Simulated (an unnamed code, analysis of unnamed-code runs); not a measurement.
**V_Li-O_Cl (0) in a 54-atom cell of LiCl (Fm-3m)**

Aim: the structure, spin and electronic states of V_Li-O_Cl in LiCl (Fm-3m) with charge 0. The model is a cell of 54 host atoms with 1 site emptied and 1 O put on a site of the host.

Method: plane-wave PAW DFT, PBE; relaxation and single points of a defect supercell, in the unnamed code.

**1. Set-up**

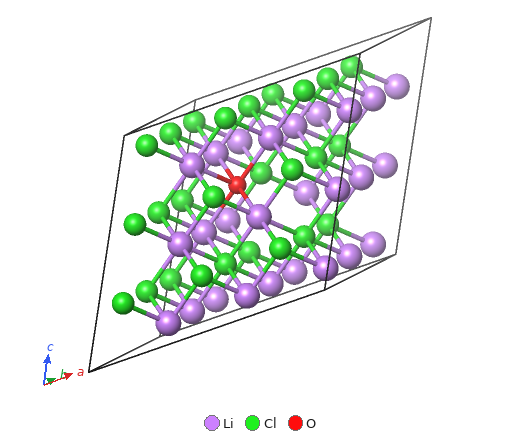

Start, viewed slightly off an axis; lithium purple, chlorine green, oxygen red.

The cell holds 53 atoms: 26 Li, 26 Cl and 1 O. Cell: a = 10.923 Å, b = 10.923 Å, c = 10.923 Å, α = 60.0°, β = 60.0°, γ = 60.0°. It derives from LiCl (space group Fm-3m). Nearest the centre at fractional (0.583, 0.583, 0.417): O28 at 1.29 Å, Cl32 at 2.88 Å, Cl44 at 2.88 Å, Li35 at 2.88 Å, Li47 at 2.88 Å, Cl34 at 2.88 Å, Cl46 at 2.88 Å, Li45 at 2.88 Å.

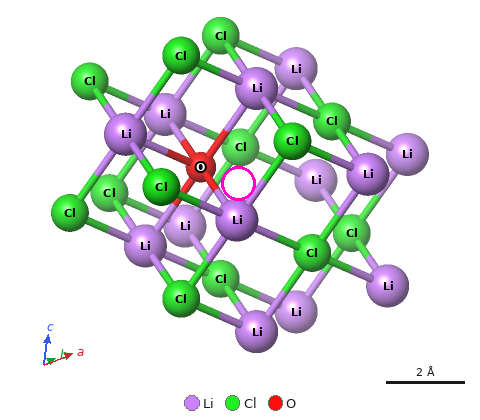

The atoms within 5 Å of the centre. A ring marks the centre wherever it is empty.

Structure file:

```xyz
53
Lattice="0.0000 7.7238 7.7238 7.7238 0.0000 7.7238 7.7238 7.7238 0.0000" Properties=species:S:1:pos:R:3 pbc="T T T"
Li    0.0000    0.0000    0.0000
Cl    2.5746    2.5746    2.5746
Li    2.5746    2.5746    0.0000
Cl    5.1492    5.1492    2.5746
Li    5.1492    5.1492    0.0000
Cl    7.7238    7.7238    2.5746
Li    2.5746    0.0000    2.5746
Cl    5.1492    2.5746    5.1492
Li    5.1492    2.5746    2.5746
Cl    7.7238    5.1492    5.1492
Li    7.7238    5.1492    2.5746
Cl   10.2984    7.7238    5.1492
Li    5.1492    0.0000    5.1492
Cl    7.7238    2.5746    7.7238
Li    7.7238    2.5746    5.1492
Cl   10.2984    5.1492    7.7238
Li   10.2984    5.1492    5.1492
Cl   12.8730    7.7238    7.7238
Li    0.0000    2.5746    2.5746
Cl    2.5746    5.1492    5.1492
Li    2.5746    5.1492    2.5746
Cl    5.1492    7.7238    5.1492
Li    5.1492    7.7238    2.5746
Cl    7.7238   10.2984    5.1492
Li    2.5746    2.5746    5.1492
Cl    5.1492    5.1492    7.7238
Li    5.1492    5.1492    5.1492
O     7.7238    7.7238    7.7238
Li    7.7238    7.7238    5.1492
Cl   10.2984   10.2984    7.7238
Li    5.1492    2.5746    7.7238
Cl    7.7238    5.1492   10.2984
Li    7.7238    5.1492    7.7238
Cl   10.2984    7.7238   10.2984
Li   10.2984    7.7238    7.7238
Cl   12.8730   10.2984   10.2984
Li    0.0000    5.1492    5.1492
Cl    2.5746    7.7238    7.7238
Li    2.5746    7.7238    5.1492
Cl    5.1492   10.2984    7.7238
Li    5.1492   10.2984    5.1492
Cl    7.7238   12.8730    7.7238
Li    2.5746    5.1492    7.7238
Cl    5.1492    7.7238   10.2984
Li    5.1492    7.7238    7.7238
Cl    7.7238   10.2984   10.2984
Li    7.7238   10.2984    7.7238
Cl   10.2984   12.8730   10.2984
Li    5.1492    5.1492   10.2984
Cl    7.7238    7.7238   12.8730
Cl   10.2984   10.2984   12.8730
Li   10.2984   10.2984   10.2984
Cl   12.8730   12.8730   12.8730
```

Screening for the image-charge correction: ε∞ = 3.15, ε0 = 9.35, computed on the host (DFPT, PBEsol, on the LDA cell), and a cell off the functional's own equilibrium shifts the ionic part.

The cell's shortest repeat is 10.9 Å.

Spin is on, and the cell's moment is fixed at 2 μB.

**2. Relaxation, PBE**

Random displacements of about 0.05 Å break the site symmetry at the start, so that the relaxation can reach a distorted minimum if there is one. Forces are taken at the zone centre alone. The moment is locked at 2 μB to get this spin state; other moments, where tried, are runs of their own.

Input file q0_M2.relax_smeared/input.yaml:

```yaml
crystal:
  lattice:
    - [0.0, 2.57460719, 2.57460719]
    - [2.57460719, 0.0, 2.57460719]
    - [2.57460719, 2.57460719, 0.0]
  atoms:
    - { symbol: Li, position: [0.0, 0.0, 0.0] }
    - { symbol: Cl, position: [0.5, 0.5, 0.5] }
  supercell: [3, 3, 3]
  defects: [{ vacancy: 50 }, { substitution: { at: 27, symbol: O } }]
basis:
  ecutwfc: 420
  xc_grid: 2
hamiltonian:
  xc: pbe
  pseudopotentials: { kind: paw, paw: { folder: soft_1 } }
kpoints:
  mp_grid: { grid: [1, 1, 1] }
magnetization:
  spin_polarized: true
  initial_magnetization: 2
  spin_locking: { lock_magnetization: hard }
scf:
  occupations: { method: fermi_dirac, width: 0.01 }
  max_iter: 60
output:
  forces: true
  charged_corrections:
    epsilon: 3.15
    static_epsilon: 9.35
    defect_position: [0.583333, 0.583333, 0.416667]
relax:
  f_tol: 0.01
  max_steps: 80
  random_displacement: { amplitude: 0.05, seed: 6705 }
checkpoint:
  write: "../q0_M2.relax_smeared.run"
  compress: false
  write_wavefunctions: true
  write_every: 100000
```

The run is started by

```console
dft run input.yaml --threads 4 --pin off --max-ram 7536MiB --backend cpu --events-out ev --progress --plain --runs-dir out
```

Numbers of over 12 decimals in the logs are rounded to 6 here.

What it wrote:

```text
[... repeated set-up lines and file paths are left out, and long positions are rounded to six places ...]
Engine: dft, aarch64-unknown-linux-gnu
Pseudopotentials: kind: paw
Pseudopotential: Li, paw, valence charge 3, recommended cutoff 420 eV (normal), soft_1/Li.paw
Pseudopotential: Cl, paw, valence charge 7, recommended cutoff 420 eV (normal), soft_1/Cl.paw
Pseudopotential: O, paw, valence charge 6, recommended cutoff 420 eV (normal), soft_1/O.paw
Functional definition: PBE
  parameter kappa = 0.804
  parameter beta = 0.066725
  exchange = pbe_x(kappa = kappa, mu = beta*pi^2/3)
  correlation = pbe_c(beta = beta)
Crystal: 53 atoms, lattice volume = 921.567 Å³
Basis set: ecut = 420 eV, 18053 PW (Γ), exchange–correlation on 150×150×150 points (8 copies of the dense FFT grid, shifted against one another)
Bands: 187, of which v1, the nominal top of the filled ones, is band 133 counted from 1 (132 counted from 0)
Symmetry: 1 space group operations
k-points: 1
Non-local potential: Li, projectors of the file, l = 0: 3, l = 1: 2, l = 2: 1
Non-local potential: Cl, projectors of the file, l = 0: 2, l = 1: 2, l = 2: 1
Non-local potential: O, projectors of the file, l = 0: 2, l = 1: 2, l = 2: 1
PAW form: soft (Blöchl's): semilocal exchange-correlation on the pseudo side does not see the compensation charge
PAW one-centre angular grid: Li, 110 points (default); XC on 96 Gauss nodes
PAW one-centre angular grid: Cl, 110 points (default); XC on 64 Gauss nodes
PAW one-centre angular grid: O, 110 points (default); XC on 64 Gauss nodes
Initial density: superposition of atomic densities (chi_scale 0.1, normalization cell, long waves kept (reshape's long-wave potential 0.20 eV rms))
Starting moments: Σ|m| = 2 μB on 53 of 53 sites
Initial wavefunctions: pseudopotential atomic-orbital guess
Functional: x = pbe(κ = 0.804, μ = 0.219515), c = pbe(β = 0.066725)
SCF iter   1: F=—  HF=-34043.742305 eV  |F-HF|=—  |Δ(HF+E_count)|=         —  Δρ=3.30e-2 (↑1.37e-2 ↓3.30e-2)  dr2=1.37e1  dr2_m=2.64e0  M=2.000 μB ∫|m|=2.038 μB  β_m=0.30  ethr=3.10e-3  ⟨swp⟩=7.0  Hψ=1734  notcnv=0  defer=64
preconditioner: auto → Resta (q_TF=auto, 2.218 Å⁻¹)  ε∞=3.0  [insulator: Δε(μ)=0.037 eV  Ē_g=12.506 eV  σ=0.010 eV  W_gap=0.73  n_scr=168 (ndim 8)  ℏωp=17.9 eV  f_vac=0.001  D(μ)=23.71/eV (n_scr^D=168)  ε∞_Penn≈3.0]
spin=Collinear: Resta preconditioning applied to the charge; magnetization (m = ρ↑ − ρ↓) channel mixes plain (no charge-response kernel on spin).
SCF iter   2: F=—  HF=-34044.220999 eV  |F-HF|=—  |Δ(HF+E_count)|=   4.79e-1  Δρ=2.68e-2 (↑1.44e-2 ↓2.68e-2)  dr2=2.22e1  dr2_m=5.31e-1  M=2.000 μB ∫|m|=2.086 μB  β_m=0.27  ethr=3.10e-3  ⟨swp⟩=2.0  Hψ=666  notcnv=0  defer=88
SCF iter   3: F=—  HF=-34044.264514 eV  |F-HF|=—  |Δ(HF+E_count)|=   4.35e-2  Δρ=2.68e-2 (↑8.95e-3 ↓2.68e-2)  dr2=8.83e0  dr2_m=1.78e0  M=2.000 μB ∫|m|=2.062 μB  β_m=0.13  ethr=3.10e-3  ⟨swp⟩=2.0  Hψ=553  notcnv=0  defer=88
SCF iter   4: F=—  HF=-34044.141571 eV  |F-HF|=—  |Δ(HF+E_count)|=   1.23e-1  Δρ=2.22e-2 (↑7.23e-3 ↓2.22e-2)  dr2=6.17e0  dr2_m=1.29e0  M=2.000 μB ∫|m|=2.071 μB  β_m=0.32  ethr=3.10e-3  ⟨swp⟩=1.0  Hψ=432  notcnv=0  defer=88
SCF iter   5: F=—  HF=-34043.833557 eV  |F-HF|=—  |Δ(HF+E_count)|=   3.08e-1  Δρ=1.03e-2 (↑3.00e-3 ↓1.03e-2)  dr2=1.55e0  dr2_m=2.90e-1  M=2.000 μB ∫|m|=2.103 μB  β_m=0.47  ethr=2.32e-3  ⟨swp⟩=2.0  Hψ=484  notcnv=0  defer=88
SCF iter   6: F=—  HF=-34043.991759 eV  |F-HF|=—  |Δ(HF+E_count)|=   1.58e-1  Δρ=1.87e-2 (↑6.29e-4 ↓1.87e-2)  dr2=6.12e0  dr2_m=7.35e-1  M=2.000 μB ∫|m|=2.180 μB  β_m=0.73  ethr=5.81e-4  ⟨swp⟩=4.0  Hψ=493  notcnv=0  defer=92  recentre
SCF iter   7: F=—  HF=-34043.870426 eV  |F-HF|=—  |Δ(HF+E_count)|=   1.21e-1  Δρ=1.46e-2 (↑6.46e-4 ↓1.46e-2)  dr2=3.22e0  dr2_m=4.44e-1  M=2.000 μB ∫|m|=2.145 μB  β_m=0.72  ethr=5.81e-4  ⟨swp⟩=1.0  Hψ=355  notcnv=0  defer=92
SCF iter   8: F=—  HF=-34043.870526 eV  |F-HF|=—  |Δ(HF+E_count)|=   1.00e-4  Δρ=1.12e-2 (↑6.15e-4 ↓1.12e-2)  dr2=2.18e0  dr2_m=2.65e-1  M=2.000 μB ∫|m|=2.135 μB  β_m=0.16  ethr=5.81e-4  ⟨swp⟩=2.0  Hψ=395  notcnv=0  defer=92
SCF iter   9: F=—  HF=-34043.835515 eV  |F-HF|=—  |Δ(HF+E_count)|=   3.50e-2  Δρ=9.96e-3 (↑8.04e-4 ↓9.96e-3)  dr2=1.14e0  dr2_m=1.87e-1  M=2.000 μB ∫|m|=2.101 μB  β_m=0.45  ethr=5.81e-4  ⟨swp⟩=2.0  Hψ=575  notcnv=0  defer=92
SCF iter  10: F=—  HF=-34043.823056 eV  |F-HF|=—  |Δ(HF+E_count)|=   1.25e-2  Δρ=6.12e-3 (↑4.09e-4 ↓6.12e-3)  dr2=4.46e-1  dr2_m=7.22e-2  M=2.000 μB ∫|m|=2.089 μB  β_m=0.73  ethr=4.30e-4  ⟨swp⟩=1.5  Hψ=365  notcnv=0  defer=92
SCF iter  11: F=—  HF=-34043.822220 eV  |F-HF|=—  |Δ(HF+E_count)|=   8.35e-4  Δρ=1.03e-3 (↑3.69e-4 ↓1.03e-3)  dr2=2.39e-2  dr2_m=1.70e-3  M=2.000 μB ∫|m|=2.084 μB  β_m=0.60  ethr=1.68e-4  ⟨swp⟩=2.0  Hψ=502  notcnv=0  defer=92
SCF iter  12: F=—  HF=-34043.826908 eV  |F-HF|=—  |Δ(HF+E_count)|=   4.69e-3  Δρ=6.59e-3 (↑8.67e-5 ↓6.59e-3)  dr2=7.30e-1  dr2_m=9.08e-2  M=2.000 μB ∫|m|=2.100 μB  β_m=0.60  ethr=8.99e-6  ⟨swp⟩=3.5  Hψ=597  notcnv=0  defer=92
SCF iter  13: F=—  HF=-34043.822932 eV  |F-HF|=—  |Δ(HF+E_count)|=   3.98e-3  Δρ=4.14e-3 (↑5.05e-5 ↓4.14e-3)  dr2=2.34e-1  dr2_m=3.62e-2  M=2.000 μB ∫|m|=2.086 μB  β_m=0.60  ethr=8.99e-6  ⟨swp⟩=4.0  Hψ=528  notcnv=0  defer=92
SCF iter  14: F=—  HF=-34043.821564 eV  |F-HF|=—  |Δ(HF+E_count)|=   1.37e-3  Δρ=2.62e-3 (↑3.68e-5 ↓2.62e-3)  dr2=1.01e-1  dr2_m=1.45e-2  M=2.000 μB ∫|m|=2.084 μB  β_m=0.80  ethr=8.99e-6  ⟨swp⟩=2.0  Hψ=502  notcnv=0  defer=92
SCF iter  15: F=—  HF=-34043.821107 eV  |F-HF|=—  |Δ(HF+E_count)|=   4.58e-4  Δρ=1.29e-3 (↑5.01e-5 ↓1.29e-3)  dr2=2.75e-2  dr2_m=3.49e-3  M=2.000 μB ∫|m|=2.083 μB  β_m=0.71  ethr=8.99e-6  ⟨swp⟩=2.0  Hψ=395  notcnv=0  defer=92
SCF iter  16: F=—  HF=-34043.821008 eV  |F-HF|=—  |Δ(HF+E_count)|=   9.85e-5  Δρ=7.24e-4 (↑5.66e-5 ↓7.24e-4)  dr2=9.42e-3  dr2_m=1.02e-3  M=2.000 μB ∫|m|=2.083 μB  β_m=0.54  ethr=8.99e-6  ⟨swp⟩=2.0  Hψ=399  notcnv=0  defer=92
SCF iter  17: F=—  HF=-34043.820719 eV  |F-HF|=—  |Δ(HF+E_count)|=   2.89e-4  Δρ=4.68e-4 (↑3.18e-5 ↓4.68e-4)  dr2=3.19e-3  dr2_m=4.65e-4  M=2.000 μB ∫|m|=2.083 μB  β_m=0.63  ethr=3.54e-6  ⟨swp⟩=2.0  Hψ=284  notcnv=0  defer=92
SCF iter  18: F=—  HF=-34043.820734 eV  |F-HF|=—  |Δ(HF+E_count)|=   1.48e-5  Δρ=4.01e-4 (↑2.42e-5 ↓4.01e-4)  dr2=2.54e-3  dr2_m=3.28e-4  M=2.000 μB ∫|m|=2.083 μB  β_m=0.56  ethr=1.20e-6  ⟨swp⟩=1.0  Hψ=282  notcnv=0  defer=92
SCF iter  19: F=—  HF=-34043.820746 eV  |F-HF|=—  |Δ(HF+E_count)|=   1.16e-5  Δρ=3.24e-4 (↑1.61e-5 ↓3.24e-4)  dr2=1.59e-3  dr2_m=2.13e-4  M=2.000 μB ∫|m|=2.083 μB  β_m=0.11  ethr=9.55e-7  ⟨swp⟩=2.0  Hψ=284  notcnv=0  defer=92
[...]
SCF iter   1: F=—  HF=-34044.337128 eV  |F-HF|=—  |Δ(HF+E_count)|=         —  Δρ=2.88e-3 (↑2.38e-4 ↓2.88e-3)  dr2=1.30e-1  dr2_m=1.74e-2  M=2.000 μB ∫|m|=2.085 μB  β_m=0.30  ethr=9.31e-5  ⟨swp⟩=5.0  Hψ=774  notcnv=0  defer=73
SCF iter   2: F=—  HF=-34044.397976 eV  |F-HF|=—  |Δ(HF+E_count)|=   6.08e-2  Δρ=9.28e-3 (↑6.68e-4 ↓9.28e-3)  dr2=1.54e0  dr2_m=1.65e-1  M=2.000 μB ∫|m|=2.129 μB  β_m=0.15  ethr=4.89e-5  ⟨swp⟩=2.5  Hψ=658  notcnv=0  defer=91  recentre
SCF iter   3: F=—  HF=-34044.335016 eV  |F-HF|=—  |Δ(HF+E_count)|=   6.30e-2  Δρ=5.68e-4 (↑2.14e-4 ↓5.68e-4)  dr2=4.07e-3  dr2_m=5.87e-4  M=2.000 μB ∫|m|=2.083 μB  β_m=0.17  ethr=4.89e-5  ⟨swp⟩=2.0  Hψ=508  notcnv=0  defer=91
SCF iter   4: F=—  HF=-34044.335052 eV  |F-HF|=—  |Δ(HF+E_count)|=   3.61e-5  Δρ=3.45e-4 (↑1.71e-4 ↓3.45e-4)  dr2=1.36e-3  dr2_m=3.00e-4  M=2.000 μB ∫|m|=2.083 μB  β_m=0.37  ethr=1.53e-6  ⟨swp⟩=1.5  Hψ=357  notcnv=0  defer=91
SCF iter   5: F=—  HF=-34044.335421 eV  |F-HF|=—  |Δ(HF+E_count)|=   3.69e-4  Δρ=2.47e-4 (↑6.21e-5 ↓2.47e-4)  dr2=8.89e-4  dr2_m=1.28e-4  M=2.000 μB ∫|m|=2.083 μB  β_m=0.41  ethr=5.11e-7  ⟨swp⟩=2.0  Hψ=468  notcnv=0  defer=91
SCF iter   6: F=—  HF=-34044.335460 eV  |F-HF|=—  |Δ(HF+E_count)|=   3.85e-5  Δρ=1.52e-4 (↑3.61e-5 ↓1.52e-4)  dr2=3.74e-4  dr2_m=4.64e-5  M=2.000 μB ∫|m|=2.083 μB  β_m=0.40  ethr=3.34e-7  ⟨swp⟩=1.0  Hψ=283  notcnv=0  defer=91
SCF iter   7: F=—  HF=-34044.335496 eV  |F-HF|=—  |Δ(HF+E_count)|=   3.65e-5  Δρ=1.12e-4 (↑1.35e-5 ↓1.12e-4)  dr2=1.99e-4  dr2_m=2.69e-5  M=2.000 μB ∫|m|=2.082 μB  β_m=0.32  ethr=1.41e-7  ⟨swp⟩=2.0  Hψ=285  notcnv=0  defer=91
SCF iter   8: F=—  HF=-34044.335491 eV  |F-HF|=—  |Δ(HF+E_count)|=   5.30e-6  Δρ=1.06e-4 (↑7.32e-6 ↓1.06e-4)  dr2=1.64e-4  dr2_m=2.38e-5  M=2.000 μB ∫|m|=2.082 μB  β_m=0.52  ethr=7.50e-8  ⟨swp⟩=1.0  Hψ=283  notcnv=0  defer=91
SCF iter   9: F=—  HF=-34044.335497 eV  |F-HF|=—  |Δ(HF+E_count)|=   6.24e-6  Δρ=5.49e-5 (↑4.02e-6 ↓5.49e-5)  dr2=4.48e-5  dr2_m=6.19e-6  M=2.000 μB ∫|m|=2.082 μB  β_m=0.47  ethr=6.16e-8  ⟨swp⟩=1.0  Hψ=283  notcnv=0  defer=91
SCF iter  10: F=—  HF=-34044.335324 eV  |F-HF|=—  |Δ(HF+E_count)|=   1.73e-4  Δρ=7.86e-6 (↑1.46e-6 ↓7.86e-6)  dr2=8.02e-7  dr2_m=1.40e-7  M=2.000 μB ∫|m|=2.082 μB  β_m=0.56  ethr=1.68e-8  ⟨swp⟩=1.0  Hψ=330  notcnv=0  defer=91
SCF iter  11: F=—  HF=-34044.335324 eV  |F-HF|=—  |Δ(HF+E_count)|=   4.85e-8  Δρ=2.93e-6 (↑9.51e-7 ↓2.93e-6)  dr2=1.25e-7  dr2_m=2.09e-8  M=2.000 μB ∫|m|=2.082 μB  β_m=0.64  ethr=3.01e-10  ⟨swp⟩=2.0  Hψ=497  notcnv=0  defer=91
iter 12 did not close the SCF: its close was put off for a magnetic moment that had not settled (scf_convergence_deferred on its scf_iter line)
SCF iter  12: F=-34044.335324 eV  HF=-34044.335324 eV  |F-HF|=3.97e-8  |Δ(HF+E_count)|=   9.18e-9  Δρ=2.02e-6 (↑4.46e-7 ↓2.02e-6)  dr2=5.52e-8  dr2_m=8.39e-9  M=2.000 μB ∫|m|=2.082 μB  β_m=0.60  ethr=3.76e-11  ⟨swp⟩=3.0  Hψ=863  notcnv=0
iter 13 did not close the SCF: its close was put off for a magnetic moment that had not settled (scf_convergence_deferred on its scf_iter line)
SCF iter  13: F=-34044.335324 eV  HF=-34044.335324 eV  |F-HF|=3.76e-8  |Δ(HF+E_count)|=   2.14e-9  Δρ=1.79e-6 (↑1.81e-7 ↓1.79e-6)  dr2=4.68e-8  dr2_m=6.42e-9  M=2.000 μB ∫|m|=2.082 μB  β_m=0.56  ethr=2.07e-11  ⟨swp⟩=1.5  Hψ=960  notcnv=0
SCF iter  14: F=-34044.335324 eV  HF=-34044.335324 eV  |F-HF|=1.04e-8  |Δ(HF+E_count)|=  4.37e-11  Δρ=9.82e-7 (↑9.77e-8 ↓9.82e-7)  dr2=1.33e-8  dr2_m=2.01e-9  M=2.000 μB ∫|m|=2.082 μB  ethr=1.76e-11  ⟨swp⟩=1.5  Hψ=719  notcnv=0
SCF 16 converged in 14 iterations: F = -34044.335324 eV  dr2 = 1.33e-8
relax step  16: F+E_penalty+E_count = -34044.33532438 eV  Δ(F+E_penalty+E_count) = -2.008e-4 eV  max|allowed force component| = 4.546e-3 eV/Å  Δτ_max = 0.0155 Å  (14 SCF iters, accepted)
NSCF: frozen V_eff on 1 k-points
the band table was solved once a step of the walk had ended and its energy, with any forces and stress, was formed, with the checks that follow a solve (2118 applications of the Hamiltonian). They found nothing against the state; [...]
SCF converged after 14 iterations
Stability checked in part: among states of this total moment the steps that led to this state did not find it unstable. No probe was made; neither looks for a lower state of another moment (fixed_total_moment; see scf.lower_state_search)
Magnetization: 2.0000 μB (134.0000 up, 132.0000 down)
Absolute magnetization: 2.0821 μB (∫|ρ↑−ρ↓|, with the PAW one-centre terms)
Spin contamination: 0.0046 ħ² per cell (⟨S²⟩ above its minimum at these occupations)
Per-site moments (μB) at R_I (Å): [(0.000685204, 1.024305), (0.011198, 1.056925), (4.120879837258971e-5, 1.031444), [... 50 left out ...]
Free energy (F): -34044.335324 eV
Harris-Foulkes:  -34044.335324 eV  (|F-HF|=1.04e-8)
Internal energy: -34044.324175 eV  (E = F + TS)
E sigma→0 (E₀):  -34044.329750 eV
Entropy (-TS):   -0.011149 eV (-0.210 meV/atom)
Fermi energy:    1.472283 (↑ 4.479166, ↓ 1.472175) eV
--- Per-component energies (eV) ---
  E_band       = -2792.101473
  E_kinetic    = 4582.959405
  E_local      = -9233.176864  (includes V_loc(G=0)·N_el)
  E_nonlocal   = 352.147339
  E_hartree    = 2763.978742
  E_xc         = -3117.987701
  E_vxc        = -3445.697947  (∫ρ·V_xc dr)
  E_paw        = -17927.969352  (= ΣΔE_a)
  E_vpaw       = -576.299819  (= ΣTr[D̂ρ^β])
  E_aug_tail   = 0.010068  (compensation charges beyond the density's cutoff)
  E_ewald      = -11464.285811
  E_smearing   = -0.011149  (= −TS)
  E_closure    = 0.000000  (closes the sum)
  Σ components = -34044.335324   (vs F -34044.335324, Δ=0.00e0)
--- Forces (eV/Å), atoms counted from 1 ---
  atom   1  Li    -0.00034924     0.00022081     0.00034749
  atom   2  Cl    -0.00036315     0.00016952     0.00023802
  [... 25 atoms left out ...]
  atom  28  O     -0.00242918    -0.00051121    -0.00035235
  [... 3 atoms left out ...]
  atom  32  Cl    -0.00000997     0.00020964     0.00042363
  atom  33  Li     0.00056292     0.00068524     0.00020744
  atom  34  Cl     0.00248559    -0.00011635    -0.00021285
  atom  35  Li     0.00026100     0.00049010     0.00106996
  [... 8 atoms left out ...]
  atom  44  Cl    -0.00085340    -0.00010089     0.00154538
  atom  45  Li    -0.00140622    -0.00003875     0.00184973
  atom  46  Cl     0.00005428     0.00010433     0.00053154
  atom  47  Li     0.00126589    -0.00043655     0.00012616
  [... 4 atoms left out ...]
  atom  52  Li    -0.00071394    -0.00103107    -0.00103254
  [... 1 atom left out ...]
  max |Σ_I F_I| component: 1.55e-5 eV/Å
--- Band table (eV) ---
  k-point 0 ↑: bands = ["-42.2608", "-42.2604", "-42.2505", "-42.2504", [... 179 left out ...] "11.5563", "11.5659", "11.6760", "11.6887"]
  k-point 0 ↓: bands = ["-42.2610", "-42.2606", "-42.2506", "-42.2505", [... 179 left out ...] "11.5748", "11.5850", "11.6885", "11.6974"]
--- Relaxed structure (16 steps of the walk, 16 accepted, 0 SCFs on fresh bases) ---
  F+E_penalty+E_count = -34044.33532438 eV   max|allowed force component| = 4.546e-3 eV/Å
  atoms:
    - { symbol: Li, position: [0.000841, -0.005771, -0.001909] }
    - { symbol: Cl, position: [0.167037, 0.168419, 0.163578] }
    [... 25 atoms left out ...]
    - { symbol: O, position: [0.466142, 0.521625, 0.532821] }
    [... 3 atoms left out ...]
    - { symbol: Cl, position: [0.493775, 0.837204, 0.164379] }
    - { symbol: Li, position: [0.366290, 0.640434, 0.374056] }
    - { symbol: Cl, position: [0.493618, 0.836148, 0.505337] }
    - { symbol: Li, position: [0.338778, 0.668512, 0.660138] }
    [... 8 atoms left out ...]
    - { symbol: Cl, position: [0.845096, 0.494751, 0.153858] }
    - { symbol: Li, position: [0.685797, 0.321047, 0.313157] }
    - { symbol: Cl, position: [0.834582, 0.496413, 0.505165] }
    - { symbol: Li, position: [0.624937, 0.381801, 0.632602] }
    [... 4 atoms left out ...]
    - { symbol: Li, position: [0.667574, 0.666223, 0.663407] }
    [... 1 atom left out ...]
```

Elapsed: 3.4 min, on 4 threads of Arm Neoverse V1, shared host; peak memory 1.3 GiB.

(Part 1 of 2 ends here.)

[Logs are printed without paths, hosts, clocks, repeated set-up lines and the standing remarks that a program may print on its own settings, such as how far it seeks lower states.]

[Hosts, paths, dates, database ids (printed as entryN), source tags and the programs' standing remarks are cut or masked in the printed files.]

[A defect's name tells the site on which it was built; relaxed atoms can leave that site.]

[For some hosts the program warned that the k-mesh of the response run may be too coarse for force constants and the static dielectric constant; such warnings are not shown here.]
